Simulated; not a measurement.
## Density-of-states calculation of LuCuTe2

System: LuCuTe2 (4 atoms in the cell).
Method: DFT PBE, scalar-relativistic, plane waves, PAW, no spin polarisation.

The structure derives from a Materials Project entry. It belongs to a series of runs on one base structure; here: no spin, no U: the state that is screened.

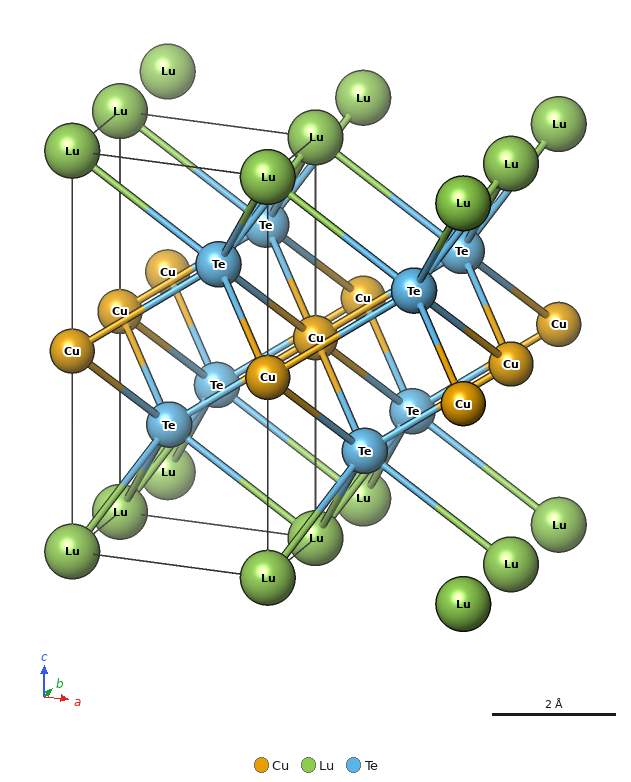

**Figure 1.** The structure as given in the input (ball-and-stick view of the cell of the calculation, repeated 2 × 2 × 1, seen slightly off an axis).

### The input
```yaml
crystal:
  lattice:
    - [4.2177597236, 0.0, 0.0]
    - [-2.1088798618, 3.6526870677, 0.0]
    - [0.0, 0.0, 6.6379892145]
  atoms:
    - { symbol: Cu, position: [0.0, 0.0, 0.5] }
    - { symbol: Lu, position: [0.0, 0.0, 0.0] }
    - { symbol: Te, position: [0.3333333333, 0.6666666667, 0.272599986] }
    - { symbol: Te, position: [0.6666666667, 0.3333333333, 0.727400014] }
basis:
  ecutwfc: 420
  ecutrho_ratio: 4
kpoints:
  mp_grid: { grid: [4, 4, 2] }
hamiltonian:
  xc: pbe
scf:
  occupations: { method: gaussian, width: 0.05 }
  n_extra_bands: 26
output:
  forces: true
  stress: true
  eigenvalues: true
  populations: true
  hubbard: { sites: [{ species: Lu, l: f }] }
  dos: { projected: true, de: 0.02 }
  write_density: true
  write_potential: true
  elf: true
  volumetric_format: npy
```

Launch command:
```bash
dft run input.yaml --threads 4 --pin off --max-ram 6144MiB --backend cpu --events-out ev --progress --plain --runs-dir out
```

### What the program printed
```
Lu: projections on atomic orbitals take those of the free atom [Kr 4d10] 4f14 5s2 5p6 5d1 6s2, of charge +0.00 (hamiltonian.pseudopotentials.projection_atoms); the dataset's partial waves leave at most 5.1e-5 of an orbital's norm unspanned inside its sphere
scf.n_extra_bands = 26 over 38 filled bands (N_el = 76.0): the run solves 64 bands
Engine: dft, aarch64-unknown-linux-gnu
Pseudopotentials: kind: paw
Pseudopotential: Cu, paw, valence charge 19, recommended cutoff 420 eV (normal), Cu.paw
Pseudopotential: Lu, paw, valence charge 25, recommended cutoff 420 eV (normal), Lu.paw
Pseudopotential: Te, paw, valence charge 16, recommended cutoff 420 eV (normal), Te.paw
Functional definition: PBE
  parameter kappa = 0.804
  parameter beta = 0.06672455060314922
  exchange = pbe_x(kappa = kappa, mu = beta*pi^2/3)
  correlation = pbe_c(beta = beta)
Crystal: 4 atoms, lattice volume = 102.266 Å³
Basis set: ecut = 420 eV, 1949 PW (Γ), exchange–correlation on 60×60×90 points (8 copies of the dense FFT grid, shifted against one another)
Bands: 64, of which v1, the nominal top of the filled ones, is band 38 counted from 1 (37 counted from 0)
Symmetry: 12 space group operations
Space group: P-3m1 (ITA 164), of the structure as read, at distance tolerance 4.7e-5 Å
k-points: 8 of 32
Non-local potential: Cu, projectors of the file, l = 0: 3, l = 1: 2, l = 2: 3, l = 3: 1
Non-local potential: Lu, projectors of the file, l = 0: 3, l = 1: 2, l = 2: 2, l = 3: 3
Non-local potential: Te, projectors of the file, l = 0: 2, l = 1: 2, l = 2: 2, l = 3: 2
PAW form: soft (Blöchl's): semilocal exchange-correlation on the pseudo side does not see the compensation charge
PAW one-centre angular grid: Cu, 590 points (default); XC on 64 Gauss nodes
PAW one-centre angular grid: Lu, 590 points (default); XC on 64 Gauss nodes
PAW one-centre angular grid: Te, 590 points (default); XC on 64 Gauss nodes
Initial density: superposition of atomic densities (neutral atoms: chi_scale 0, normalization atom), corrected by the library's trained network
Initial wavefunctions: pseudopotential atomic-orbital guess
Functional: x = pbe(κ = 0.804, μ = 0.2195149727645171), c = pbe(β = 0.06672455060314922)
SCF iter   1: F=—  HF=-35320.396327 eV  |F-HF|=—  |Δ(HF+E_count)|=         —  Δρ=3.63e-3  dr2=2.47e-2  ethr=1.77e-3  ⟨swp⟩=7.1  Hψ=2690  notcnv=0  defer=99
preconditioner: auto → Resta (q_TF=auto, 2.597 Å⁻¹)  ε∞=3.8  [insulator: Δε(μ)=0.390 eV  Ē_g=13.902 eV  σ=0.050 eV  W_gap=1.00  n_scr=34 (ndim 8)  ℏωp=23.2 eV  f_vac=0.022  D(μ)=0.00/eV (n_scr^D=0)  ε∞_Penn≈3.8]
SCF iter   2: F=—  HF=-35320.390355 eV  |F-HF|=—  |Δ(HF+E_count)|=   5.97e-3  Δρ=3.52e-3  dr2=8.29e-3  ethr=3.25e-5  ⟨swp⟩=2.6  Hψ=970  notcnv=0  defer=144
SCF iter   3: F=—  HF=-35320.388751 eV  |F-HF|=—  |Δ(HF+E_count)|=   1.60e-3  Δρ=1.43e-3  dr2=1.86e-3  ethr=1.09e-5  ⟨swp⟩=2.0  Hψ=698  notcnv=0  defer=144
SCF iter   4: F=—  HF=-35320.388624 eV  |F-HF|=—  |Δ(HF+E_count)|=   1.27e-4  Δρ=4.79e-4  dr2=2.04e-4  ethr=2.45e-6  ⟨swp⟩=2.0  Hψ=624  notcnv=0  defer=144
SCF iter   5: F=—  HF=-35320.388681 eV  |F-HF|=—  |Δ(HF+E_count)|=   5.66e-5  Δρ=2.33e-4  dr2=6.44e-5  ethr=2.68e-7  ⟨swp⟩=2.1  Hψ=597  notcnv=0  defer=144
SCF iter   6: F=—  HF=-35320.388694 eV  |F-HF|=—  |Δ(HF+E_count)|=   1.35e-5  Δρ=7.75e-5  dr2=7.97e-6  ethr=8.47e-8  ⟨swp⟩=2.1  Hψ=647  notcnv=0  defer=144
SCF iter   7: F=—  HF=-35320.388698 eV  |F-HF|=—  |Δ(HF+E_count)|=   4.07e-6  Δρ=3.21e-5  dr2=6.34e-7  ethr=1.05e-8  ⟨swp⟩=2.4  Hψ=670  notcnv=0  defer=144
SCF iter   8: F=—  HF=-35320.388698 eV  |F-HF|=—  |Δ(HF+E_count)|=   6.70e-7  Δρ=1.35e-5  dr2=2.58e-7  ethr=8.34e-10  ⟨swp⟩=2.9  Hψ=812  notcnv=0  defer=144
SCF iter   9: F=—  HF=-35320.388698 eV  |F-HF|=—  |Δ(HF+E_count)|=   9.73e-8  Δρ=7.45e-6  dr2=3.35e-8  ethr=1.32e-10  ⟨swp⟩=19.0  Hψ=5302  notcnv=0
SCF iter  10: F=-35320.388698 eV  HF=-35320.388698 eV  |F-HF|=2.69e-9  |Δ(HF+E_count)|=   3.38e-8  Δρ=2.68e-6  dr2=4.51e-9  ethr=4.41e-11  ⟨swp⟩=10.4  Hψ=2993  notcnv=0
SCF 1 converged in 10 iterations: F = -35320.388698 eV  dr2 = 4.51e-9
  greatest PAW one-centre occupation: 1.000 electrons in one spin orbital (limit 2), on the Cu atom at site 0 (counted from 0), in its partial waves of l = 0
```

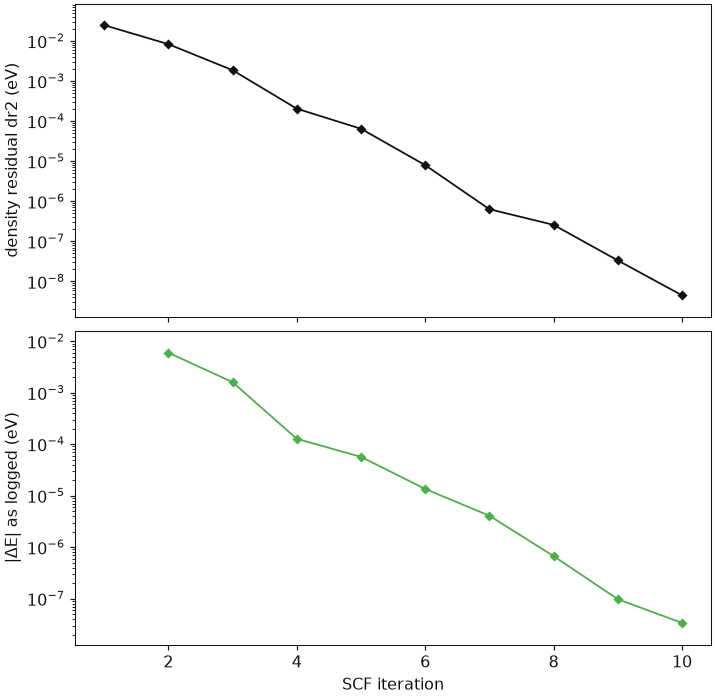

**Figure 2.** Convergence of the self-consistent field: density residual dr2 and size of the energy change against the SCF iteration. The residual falls at every step.

```
SCF converged after 10 iterations
Free energy (F): -35320.388698 eV
Harris-Foulkes:  -35320.388698 eV  (|F-HF|=2.69e-9)
Internal energy: -35320.388697 eV  (E = F + TS)
E sigma→0 (E₀):  -35320.388698 eV
Entropy (-TS):   -0.000000 eV (-0.000 meV/atom)
Fermi energy:    12.158888 eV
--- Per-component energies (eV) ---
  E_band       = -923.154741
  E_kinetic    = 1080.265724
  E_local      = -14452.426080  (includes V_loc(G=0)·N_el)
  E_nonlocal   = 359.018182
  E_hartree    = 6776.031754
  E_xc         = -555.311429
  E_vxc        = -580.910185  (∫ρ·V_xc dr)
  E_paw        = -18373.946723  (= ΣΔE_a)
  E_vpaw       = -881.170057  (= ΣTr[D̂ρ^β])
  E_aug_tail   = -0.000057  (compensation charges beyond the density's cutoff)
  E_ewald      = -10154.020069
  E_smearing   = -0.000000  (= −TS)
  E_closure    = -0.000000  (closes the sum)
  Σ components = -35320.388698   (vs F -35320.388698, Δ=0.00e0)
--- Forces (eV/Å), atoms counted from 1 ---
  atom   1  Cu     0.00000000     0.00000000     0.00000000
  atom   2  Lu    -0.00000000     0.00000000     0.00000000
  atom   3  Te    -0.00000000     0.00000000    -0.00967031
  atom   4  Te    -0.00000000     0.00000000     0.00967031
  max |Σ_I F_I| component: 7.23e-20 eV/Å
--- Stress (GPa, compression-positive) ---
        0.416935      -0.000000      -0.000000
       -0.000000       0.416935      -0.000000
        0.000000      -0.000000      -0.401309
  P = ⅓ Tr σ = 0.1442 GPa (1.442 kbar)
--- Band table (eV; the first three rows and the last of 8) ---
  k-point 0: bands = ["-99.9840", "-57.4242", "-57.3738", "-57.3738", "-44.8525", "-24.6770", "-24.6770", "-24.6741", "-24.6741", "-24.6668", "-24.6668", "-24.6663", "-24.6663", "-24.6660", "-24.6656", "-15.5419", "-15.5139", "-15.5139", "-0.4091", "1.0762", "6.2580", "6.3943", "6.3943", "6.3944", "6.4059", "6.4181", "6.4181", "6.4226", "8.7021", "8.7021", "9.5140", "9.6919", "9.6919", "10.7958", "10.7958", "11.2313", "11.2313", "11.6649", "13.5385", "13.9320", "13.9320", "14.1533", "14.6917", "15.7442", "15.7442", "16.9324", "16.9324", "19.2151", "19.4625", "20.5853", "20.5853", "21.4005", "21.7996", "22.2804", "22.2804", "23.6261", "23.8543", "23.8543", "26.6238", "26.6238", "28.1883", "28.7827", "28.8619", "28.8619"]
  k-point 1: bands = ["-99.9840", "-57.4242", "-57.3738", "-57.3738", "-44.8525", "-24.6776", "-24.6776", "-24.6735", "-24.6735", "-24.6672", "-24.6672", "-24.6660", "-24.6660", "-24.6659", "-24.6657", "-15.5423", "-15.5140", "-15.5140", "0.0968", "0.3298", "6.3515", "6.3917", "6.3917", "6.3994", "6.4177", "6.4177", "6.4226", "8.1744", "8.4452", "8.9734", "8.9734", "9.7106", "9.7106", "9.8745", "9.8918", "9.8918", "12.0031", "12.0031", "13.0992", "13.5383", "13.5383", "15.2004", "16.0456", "16.0456", "17.1771", "17.4417", "18.3343", "18.3343", "18.4364", "18.4364", "18.5847", "21.6006", "22.2068", "22.2068", "22.4534", "24.8811", "24.8811", "26.1704", "26.4640", "26.4640", "26.6433", "27.0678", "27.1962", "27.1962"]
  k-point 2: bands = ["-99.9840", "-57.4242", "-57.3738", "-57.3738", "-44.8520", "-24.6774", "-24.6773", "-24.6742", "-24.6734", "-24.6673", "-24.6663", "-24.6660", "-24.6655", "-24.6653", "-24.6649", "-15.5433", "-15.5342", "-15.5203", "0.0755", "1.1207", "6.3783", "6.3999", "6.4003", "6.4054", "6.4115", "6.4115", "6.4168", "7.0083", "7.9941", "8.5253", "8.7554", "9.5331", "9.5539", "9.6379", "9.9862", "10.3235", "11.0984", "11.4184", "12.8554", "14.4353", "14.4641", "15.7062", "15.9646", "16.1363", "16.3864", "16.8676", "18.5853", "18.7592", "19.0962", "19.5039", "20.7235", "21.8805", "21.9874", "22.7211", "24.0287", "24.7118", "25.2745", "25.6207", "25.6687", "26.4611", "27.3487", "27.8874", "28.0139", "29.3606"]
  k-point 7: bands = ["-99.9840", "-57.4242", "-57.3738", "-57.3738", "-44.8515", "-24.6775", "-24.6761", "-24.6757", "-24.6735", "-24.6667", "-24.6659", "-24.6655", "-24.6654", "-24.6643", "-24.6642", "-15.5606", "-15.5383", "-15.5271", "0.8246", "1.0467", "6.3941", "6.3982", "6.4055", "6.4080", "6.4087", "6.4172", "6.4180", "7.0328", "7.1918", "8.2278", "8.4926", "9.0032", "9.1717", "9.7776", "9.8568", "9.9726", "10.8925", "10.9813", "13.6329", "13.6945", "15.0975", "15.2411", "15.4391", "16.9395", "17.4775", "17.5879", "17.7509", "19.1022", "19.4058", "20.6543", "21.0019", "22.4736", "23.4285", "23.6432", "24.6451", "24.8686", "25.8941", "26.0146", "26.3189", "26.9441", "27.6374", "28.3038", "28.4009", "29.0301"]
--- Löwdin populations: 4 sites ---
  site symbol       q [e]
     0     Cu     18.4882
     1     Lu     24.7039
     2     Te     16.2891
     3     Te     16.2891
  spilling = 0.003021 (of n_electrons = 76.000000)
--- Occupation matrices: 1 shell (Löwdin-built; ε = 2.00e-2, provisional) ---
  Lu1 f_4F: site group D3d (-3m)
  Lu1 f_4F -      Tr n = 6.9978  λ = 0.999 1.000 1.000 1.000 1.000 1.000 1.000  [7× z3 0.14 Eu(0.57)]
  Tr n, λ and their labels are of the run-group-symmetrised matrices; stabiliser: 24 of 24 elements of G0×{1,Θ} (closed), max defect 7.6e-15 at τ = 4.2e-3
```

### File populations.tsv
```
# site	symbol	l	j	q
# orbitals = lowdin
# n_electrons = 76.000000
# spilling = 0.003021
# projection_atom_Lu: [Kr 4d10] 4f14 5s2 5p6 5d1 6s2
0	Cu	0_3S	-	1.997332
0	Cu	0_4S	-	0.645709
0	Cu	1_3P	-	5.999033
0	Cu	2_3D	-	9.846111
1	Lu	0_5S	-	1.991998
1	Lu	0_6S	-	0.559599
1	Lu	1_5P	-	5.996632
1	Lu	2_5D	-	2.160074
1	Lu	3_4F	-	13.995627
2	Te	0_5S	-	1.738825
2	Te	1_5P	-	4.553361
2	Te	2_4D	-	9.996946
3	Te	0_5S	-	1.738825
3	Te	1_5P	-	4.553361
3	Te	2_4D	-	9.996946
```

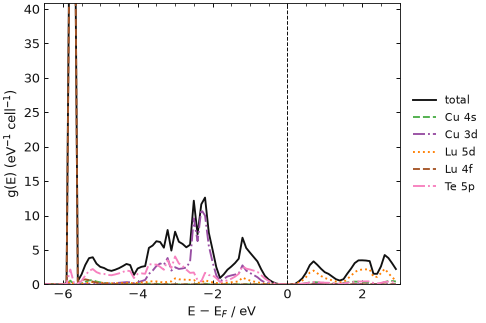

**Figure 3.** Density of states (projected on Löwdin-orthogonalised atomic shells), with energies from the Fermi level. There is a gap of 0.31 eV on the k-point mesh.

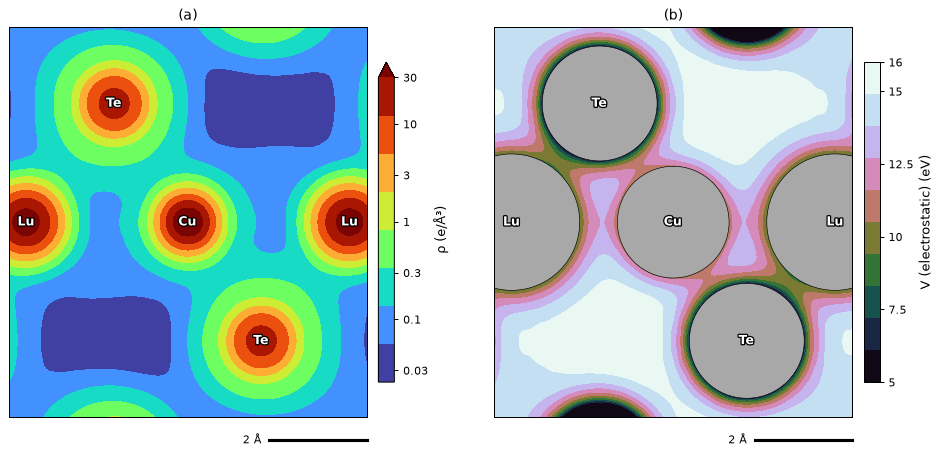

**Figure 4.** (a) valence electron density; (b) electrostatic potential (local pseudopotential plus Hartree) felt by an electron on the (110) plane of the conventional cell. Grey discs, where drawn, cover atomic cores. Atoms in the plane: Cu, Lu and Te. Cu–Te (2.87 Å): ρ at the midpoint is about 0.27 e/Å³, with its minimum of 0.24 e/Å³ about 1.3 Å from Cu. Lu–Te (3.03 Å): the density is about 0.26 e/Å³ at the midpoint. Away from the nuclei the density in this plane falls to 0.02 e/Å³ at its lowest. Outside the cores the potential energy rises away from the atoms and is highest about 2.5 Å from the nearest atoms; outside the discs it spans about 10 eV, and its zero is arbitrary. In a PAW calculation such maps are meaningful between the atoms, not at the nuclei.

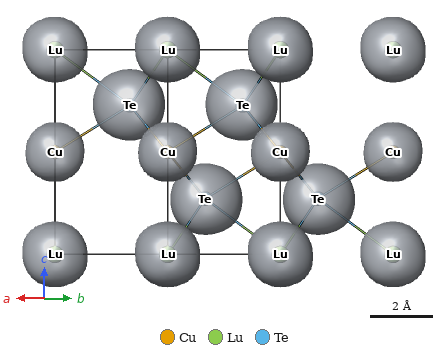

**Figure 5.** Isosurface of the valence charge density (pseudo) at 0.4 e/Å³ (grey), seen along [110]. Sticks mark near contacts. The outline is the cell set on symmetry axes. At this value the density breaks into separate islands; it holds about 85 % of the electrons treated as valence (semicore included). It is pinched off along the Cu–Te (2.87 Å) and Lu–Te (3.03 Å) contacts. On the grid the lowest density along these lines, outside the cores, is 0.24 e/Å³ (Cu–Te, 2.87 Å) and 0.24 e/Å³ (Lu–Te, 3.03 Å).

### Results in brief

```csv
quantity,value
outcome,converged
space group (tolerance 0.01 Å),P-3m1 (164)
electrons treated,76
free energy,−35320.3887 eV
Fermi energy,12.159 eV
gap on the k-point mesh,0.31 eV
pressure,0.14 GPa
largest force (length of the vector),0.010 eV/Å
hardware,"4 threads of Arm Neoverse V1, 24 GiB of memory available, shared host"
wall time,2.1 s (CPU time 7 s)
peak memory,0.47 GiB
```

### Remarks

Spin-orbit coupling is left out, which matters for Te.
